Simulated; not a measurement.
# LiAs (triplet): correlated methods under varied settings at distance As1–Li2 = 2.416 Å

Aim: run LiAs (triplet) at one geometry under a spread of methods and options, and see what each costs and gives.

Computed with an electronic-structure code, Gaussian basis. Level: the settings change from run to run.

70 further runs of the same task are left out: 47 for a known fault of the program, 1 for a mislabelled method, 18 that didn't finish, 4 set aside as unsound or not needed.

## Step 1: What is computed

The geometry derives from a PBE0/def2-TZVP stationary point (not a proven minimum). One bond is set to the value named and the two fragments are kept rigid. No spin-orbit coupling is included. The filled d shell of As may be among the frozen orbitals whatever the setting's name suggests; the logs give the count.

2 atoms, charge 0, spin multiplicity 3.

Atoms are counted from 1 here; the program's logs count them from 0.

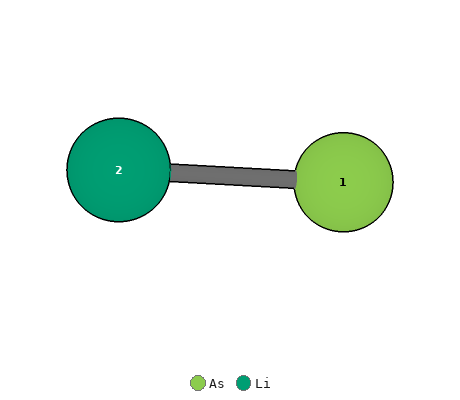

The geometry (arsenic green, lithium teal); atoms are numbered from 1 in the order of the file.

## Step 2: MRCISD+Q(4,6)/cc-pVDZ

in.yaml reads:

```yaml
crystal:
  periodic: [false, false, false]
  atoms:
    - {symbol: As, position_ang: [0.000000, 0.000000, 0.000000]}
    - {symbol: Li, position_ang: [0.000000, 0.000000, 2.415900]}
basis:
  gaussian: {orbitals: cc-pVDZ, fitting: {mean_field: def2-universal-jkfit}}
magnetization: {spin_polarized: false, initial_magnetization: 2}
correlation: {method: fic_mrcisd_q, electrons: outside_noble_gas, active_space: {window: {electrons: 4, orbitals: 6}, states: [{multiplicity: 3, weights: [1, 0.5]}]}}
accuracy: high
```

Run with:

```sh
$ dft run in.yaml --threads 1 --pin off --events-out ev --progress --plain --max-ram 2393MiB
```

Log, shortened:

```text
Functional definition: HF
  name "HF"
  cite "Fock, Z. Phys. 61, 126 (1930) doi:10.1007/BF01340294"
  parent pbe
[...]
317 factors; integrals over basis functions are off by at most 2.2e-1 eV
[...]
mean field -60997.50899750 eV, -2241.6171100616 hartree, gradient 4.7e-8 eV, S^2 2.000000; 7 other end points of the search recorded, 0 dependent functions left out
reference -60997.50899750 eV, -2241.6171100616 hartree; 19, 17 occupied and 22, 24 virtual orbitals, 317 factors
state -60998.09606575 eV, -2241.6386844217 hartree
state -60997.10859323 eV, -2241.6023954759 hartree
contracted CI cycle   1: correlation 0.00000000 eV, 0.0000000000 hartree, residual 8.93e0 eV
contracted CI cycle   2: correlation -1.85298060 eV, -0.0680957810 hartree, residual 1.81e0 eV
contracted CI cycle   3: correlation -1.93569024 eV, -0.0711353044 hartree, residual 4.89e-1 eV
contracted CI cycle   4: correlation -1.94367950 eV, -0.0714289043 hartree, residual 1.90e-1 eV
contracted CI cycle   5: correlation -1.94493593 eV, -0.0714750772 hartree, residual 7.53e-2 eV
contracted CI cycle   6: correlation -1.94512257 eV, -0.0714819358 hartree, residual 2.78e-2 eV
contracted CI cycle   7: correlation -1.94514652 eV, -0.0714828163 hartree, residual 8.75e-3 eV
contracted CI cycle   8: correlation -1.94514874 eV, -0.0714828976 hartree, residual 2.79e-3 eV
contracted CI cycle   9: correlation -1.94514897 eV, -0.0714829061 hartree, residual 9.44e-4 eV
[...]
state -60998.09606575 eV, -2241.6386844217 hartree; corrected -61000.14817022 eV, -2241.7140978702 hartree
contracted CI cycle   1: correlation 0.00000000 eV, 0.0000000000 hartree, residual 9.31e0 eV
contracted CI cycle   2: correlation -2.04469194 eV, -0.0751410427 hartree, residual 1.90e0 eV
contracted CI cycle   3: correlation -2.14110440 eV, -0.0786841353 hartree, residual 5.15e-1 eV
contracted CI cycle   4: correlation -2.14937381 eV, -0.0789880307 hartree, residual 1.72e-1 eV
contracted CI cycle   5: correlation -2.15024628 eV, -0.0790200932 hartree, residual 5.48e-2 eV
contracted CI cycle   6: correlation -2.15033630 eV, -0.0790234014 hartree, residual 1.68e-2 eV
contracted CI cycle   7: correlation -2.15034427 eV, -0.0790236944 hartree, residual 4.89e-3 eV
contracted CI cycle   8: correlation -2.15034497 eV, -0.0790237201 hartree, residual 1.55e-3 eV
contracted CI cycle   9: correlation -2.15034504 eV, -0.0790237227 hartree, residual 4.77e-4 eV
contracted CI cycle  10: correlation -2.15034505 eV, -0.0790237230 hartree, residual 1.55e-4 eV
contracted CI cycle  11: correlation -2.15034505 eV, -0.0790237230 hartree, residual 5.25e-5 eV
contracted CI cycle  12: correlation -2.15034505 eV, -0.0790237230 hartree, residual 1.74e-5 eV
contracted CI cycle  13: correlation -2.15034505 eV, -0.0790237230 hartree, residual 5.51e-6 eV
contracted CI cycle  14: correlation -2.15034505 eV, -0.0790237230 hartree, residual 1.66e-6 eV
contracted CI cycle  15: correlation -2.15034505 eV, -0.0790237230 hartree, residual 5.39e-7 eV
state -60997.10859323 eV, -2241.6023954759 hartree; corrected -60999.39748244 eV, -2241.6865106031 hartree
Total energy: -60999.89794096 eV, -2241.7049021145 hartree
```

Run time: 2.6 s. Hardware: 1 thread of Arm Neoverse V1, shared host.

From the report: 113 determinants; active occupations (of the averaged states) 1.64, 1.32, 0.99, 0.02, 0.01, 0.01.

## Step 3: BCCD(T) on UHF/def2-mTZVP

in.yaml reads:

```yaml
crystal:
  periodic: [false, false, false]
  atoms:
    - {symbol: As, position_ang: [0.000000, 0.000000, 0.000000]}
    - {symbol: Li, position_ang: [0.000000, 0.000000, 2.415900]}
basis:
  gaussian: {orbitals: def2-mTZVP}
magnetization: {spin_polarized: true, initial_magnetization: 2}
hamiltonian: {pseudopotentials: {relativity: scalar}}
correlation: {method: bccd_t, electrons: outside_noble_gas}
```

Launched as before.

Log, shortened:

```text
Functional definition: HF
  name "HF"
  cite "Fock, Z. Phys. 61, 126 (1930) doi:10.1007/BF01340294"
  parent pbe
[...]
474 factors; integrals over basis functions are off by at most 9.6e-5 eV
[...]
mean field -61527.92905867 eV, -2261.1096877780 hartree, gradient 8.0e-7 eV, S^2 2.016318; 15 other end points of the search recorded, 0 dependent functions left out
determinant -61527.92905867 eV, -2261.1096877780 hartree, with singles and doubles -61530.38273783 eV, -2261.1998588238 hartree
determinant -61527.05040330 eV, -2261.0773977885 hartree, with singles and doubles -61529.50981047 eV, -2261.1677793351 hartree
determinant -61526.12656678 eV, -2261.0434474226 hartree, with singles and doubles -61528.57385649 eV, -2261.1333836607 hartree
determinant -61525.68253542 eV, -2261.0271295711 hartree, with singles and doubles -61527.86095660 eV, -2261.1071850729 hartree
[...]
determinant -61527.92905867 eV, -2261.1096877780 hartree, with singles and doubles -61530.37493533 eV, -2261.1995720874 hartree
determinant -61527.05040330 eV, -2261.0773977885 hartree, with singles and doubles -61529.50497969 eV, -2261.1676018071 hartree
determinant -61526.12656678 eV, -2261.0434474226 hartree, with singles and doubles -61528.58135938 eV, -2261.1336593870 hartree
15 core orbitals not correlated: weight in the atoms' cores, before any rotation towards them, 1.000 or more for the frozen orbitals, at most 0.000 for the correlated occupied ones
reference -61527.92905867 eV, -2261.1096877780 hartree; 4, 2 occupied and 25, 27 virtual orbitals, 474 factors
second order -2.01612031 eV of doubles, -0.00000000 eV of singles
cycle   1  -2.44462260 eV  change    1.3e-3 eV  update   2.7e-3
[...]
cycle  10  -2.44460114 eV  change    9.1e-7 eV  update   4.8e-6
perturbative correction -0.06095475 eV, -0.0022400456 hartree
Total energy: -61530.43461455 eV, -2261.2017652583 hartree
Relativity: scalar
```

Run time: 4.6 s. Hardware: 1 thread of Arm Neoverse V1, shared host.

From the report: ⟨S²⟩ of the determinant 2.016 (pure triplet: 2.00); correlation -2.5056 eV; largest double amplitude 0.05.

## Step 4: MRCISD+Q(relaxed)(2,6)/cc-pVDZ

in.yaml reads:

```yaml
crystal:
  periodic: [false, false, false]
  atoms:
    - {symbol: As, position_ang: [0.000000, 0.000000, 0.000000]}
    - {symbol: Li, position_ang: [0.000000, 0.000000, 2.415900]}
basis:
  gaussian: {orbitals: cc-pVDZ}
magnetization: {spin_polarized: false, initial_magnetization: 2}
correlation: {method: fic_mrcisd_q_relaxed, electrons: outside_noble_gas, active_space: {window: {electrons: 2, orbitals: 6}}}
accuracy: high
```

Same command.

Log, shortened:

```text
Functional definition: HF
  name "HF"
  cite "Fock, Z. Phys. 61, 126 (1930) doi:10.1007/BF01340294"
  parent pbe
[...]
746 factors; integrals over basis functions are off by at most 4.6e-9 eV
[...]
mean field -60997.50997828 eV, -2241.6171461044 hartree, gradient 3.7e-8 eV, S^2 2.000000; 7 other end points of the search recorded, 0 dependent functions left out
reference -60997.50997828 eV, -2241.6171461044 hartree; 19, 17 occupied and 22, 24 virtual orbitals, 746 factors
state -60997.64372087 eV, -2241.6220610539 hartree
contracted CI cycle   1: correlation 0.00000000 eV, 0.0000000000 hartree, residual 9.76e0 eV
contracted CI cycle   2: correlation -2.24125651 eV, -0.0823646575 hartree, residual 1.98e0 eV
contracted CI cycle   3: correlation -2.34627502 eV, -0.0862240165 hartree, residual 5.66e-1 eV
[...]
contracted CI cycle  10: correlation -2.35937926 eV, -0.0867055887 hartree, residual 9.22e-4 eV
contracted CI cycle  11: correlation -2.35937929 eV, -0.0867055898 hartree, residual 4.44e-4 eV
contracted CI cycle  12: correlation -2.35937930 eV, -0.0867055901 hartree, residual 2.02e-4 eV
contracted CI cycle  13: correlation -2.35937930 eV, -0.0867055901 hartree, residual 7.26e-5 eV
contracted CI cycle  14: correlation -2.35937930 eV, -0.0867055901 hartree, residual 2.58e-5 eV
contracted CI cycle  15: correlation -2.35937930 eV, -0.0867055901 hartree, residual 1.05e-5 eV
contracted CI cycle  16: correlation -2.35937930 eV, -0.0867055901 hartree, residual 3.74e-6 eV
contracted CI cycle  17: correlation -2.35937930 eV, -0.0867055901 hartree, residual 1.33e-6 eV
contracted CI cycle  18: correlation -2.35937930 eV, -0.0867055901 hartree, residual 4.62e-7 eV
state -60997.64372087 eV, -2241.6220610539 hartree; corrected -61000.16651985 eV, -2241.7147722066 hartree
Total energy: -61000.16651985 eV, -2241.7147722066 hartree
```

Run time: 7.5 s. Hardware: 1 thread of Arm Neoverse V1, shared host.

From the report: 10 determinants; active occupations 1.00, 1.00, 0.00, 0.00, 0.00, 0.00.

## Step 5: BCCD/x2c-TZVPPall

in.yaml reads:

```yaml
crystal:
  periodic: [false, false, false]
  atoms:
    - {symbol: As, position_ang: [0.000000, 0.000000, 0.000000]}
    - {symbol: Li, position_ang: [0.000000, 0.000000, 2.415900]}
basis:
  gaussian: {orbitals: x2c-TZVPPall}
magnetization: {spin_polarized: true, initial_magnetization: 2}
hamiltonian: {xc: {name: PBE0}}
correlation: {method: bccd, electrons: outside_noble_gas, diis_vectors: 2}
output: {forces: true}
```

Launched as before.

Log, shortened:

```text
Functional definition: PBE0
  name "PBE0"
  cite "Adamo & Barone, J. Chem. Phys. 110, 6158 (1999) doi:10.1063/1.478522"
  cite "Perdew, Burke & Ernzerhof, Phys. Rev. Lett. 77, 3865 (1996) doi:10.1103/PhysRevLett.77.3865"
  parent pbe
[...]
467 factors; integrals over basis functions are off by at most 1.4e-3 eV
[...]
mean field -61714.67139629 eV, -2267.9723421068 hartree, gradient 7.5e-6 eV, S^2 2.006055; 2 other end points of the search recorded, 0 dependent functions left out
15 core orbitals not correlated: weight in the atoms' cores, before any rotation towards them, 1.000 or more for the frozen orbitals, at most 0.000 for the correlated occupied ones
reference -61673.76430424 eV, -2266.4690342020 hartree; 4, 2 occupied and 48, 50 virtual orbitals, 467 factors
second order -2.64832081 eV of doubles, -0.08012313 eV of singles
cycle   1  -3.05461917 eV  change   -3.3e-1 eV  update   4.4e-2
[...]
cycle  24  -3.15920037 eV  change   -2.6e-8 eV  update   3.1e-7
[...]
Total energy: -61676.92350461 eV, -2266.5851326742 hartree
Relativity: scalar
Atom 0 at     0.000000     0.000000     0.000000 Å, force    -0.000000    -0.000000    -0.120598 eV/Å
Atom 1 at     0.000000     0.000000     2.415900 Å, force     0.000000    -0.000000     0.120598 eV/Å
Dipole moment:    -0.000000    -0.000000     1.433979 e Å
```

Run time: 9.5 s. Hardware: 1 thread of Arm Neoverse V1, shared host; peak memory 0.26 GiB.

From the report: ⟨S²⟩ of the determinant 2.006 (pure triplet: 2.00); correlation -3.1592 eV; largest double amplitude 0.04.

## Step 6: CCSDT on ROHF/cc-pVDZ

in.yaml reads:

```yaml
crystal:
  periodic: [false, false, false]
  atoms:
    - {symbol: As, position_ang: [0.000000, 0.000000, 0.000000]}
    - {symbol: Li, position_ang: [0.000000, 0.000000, 2.415900]}
basis:
  gaussian: {orbitals: cc-pVDZ}
magnetization: {spin_polarized: false, initial_magnetization: 2}
correlation: {method: ccsdt, electrons: outside_noble_gas}
output: {forces: true}
```

Launched as before.

Log, shortened:

```text
Functional definition: HF
  name "HF"
  cite "Fock, Z. Phys. 61, 126 (1930) doi:10.1007/BF01340294"
  parent pbe
[...]
759 factors; integrals over basis functions are off by at most 1.9e-7 eV
[...]
mean field -60997.50997814 eV, -2241.6171460993 hartree, gradient 2.2e-6 eV, S^2 2.000000; 8 other end points of the search recorded, 0 dependent functions left out
[...]
determinant -60997.50997814 eV, -2241.6171460993 hartree, with singles and doubles -61000.06188033 eV, -2241.7109267753 hartree
determinant -60996.73703706 eV, -2241.5887410387 hartree, with singles and doubles -60999.30749193 eV, -2241.6832035128 hartree
determinant -60994.43697690 eV, -2241.5042153866 hartree, with singles and doubles -60996.85489854 eV, -2241.5930723682 hartree
15 core orbitals not correlated: weight in the atoms' cores, before any rotation towards them, 1.000 or more for the frozen orbitals, at most 0.000 for the correlated occupied ones
reference -60997.50997814 eV, -2241.6171460993 hartree; 4, 2 occupied and 22, 24 virtual orbitals, 759 factors
second order -2.04899407 eV of doubles, -0.06181263 eV of singles
cycle   1  -2.44751352 eV  change   -3.4e-1 eV  update   5.4e-2
[...]
cycle  22  -2.63501592 eV  change    1.2e-7 eV  update   3.5e-7
[...]
Total energy: -61000.14499405 eV, -2241.7139811482 hartree
Atom 0 at     0.000000     0.000000     0.000000 Å, force    -0.000000     0.000000    -0.313256 eV/Å
Atom 1 at     0.000000     0.000000     2.415900 Å, force     0.000000     0.000000     0.313256 eV/Å
Dipole moment:     0.000000    -0.000000     1.248321 e Å
```

Run time: 13 s. Hardware: 1 thread of Arm Neoverse V1, shared host.

From the report: correlation -2.6350 eV; T1 0.030; largest double amplitude 0.04.

## Step 7: The runs in one table

Where basis and cores are those of an earlier FCI/cc-pVDZ run (-61000.1496 eV), and the state is the same kind, the miss against it is given.

| level | correlated | functions | energy (eV) | from FCI (meV) | time |
| --- | --- | --- | --- | --- | --- |
| MRCISD+Q(4,6)/cc-pVDZ (mean of several states) | outside noble gas | 41 | -60999.8979 |  | 2.6 s |
| BCCD(T) on UHF/def2-mTZVP (relativity set) | outside noble gas | 44 | -61530.4346 |  | 4.6 s |
| MRCISD+Q(relaxed)(2,6)/cc-pVDZ | outside noble gas | 41 | -61000.1665 | -16.9 | 7.5 s |
| BCCD/x2c-TZVPPall (on PBE0 orbitals) | outside noble gas | 67 | -61676.9235 |  | 9.5 s |
| CCSDT on ROHF/cc-pVDZ | outside noble gas | 41 | -61000.1450 | 4.6 | 13 s |

## Step 8: Results

| quantity | value |
| --- | --- |
| runs | 5 |
| quickest | MRCISD+Q(4,6)/cc-pVDZ (mean of several states), 2.6 s |
| slowest | CCSDT on ROHF/cc-pVDZ, 13 s |

**Reading.** Total energies in different bases, with other cores or another treatment of relativity can't be set against each other. CCSDT on ROHF/cc-pVDZ took 5 times as long as MRCISD+Q(4,6)/cc-pVDZ (mean of several states); the jobs differ in more than the method. Among the correlated runs with a miss given, it spans -17 to +5 meV.
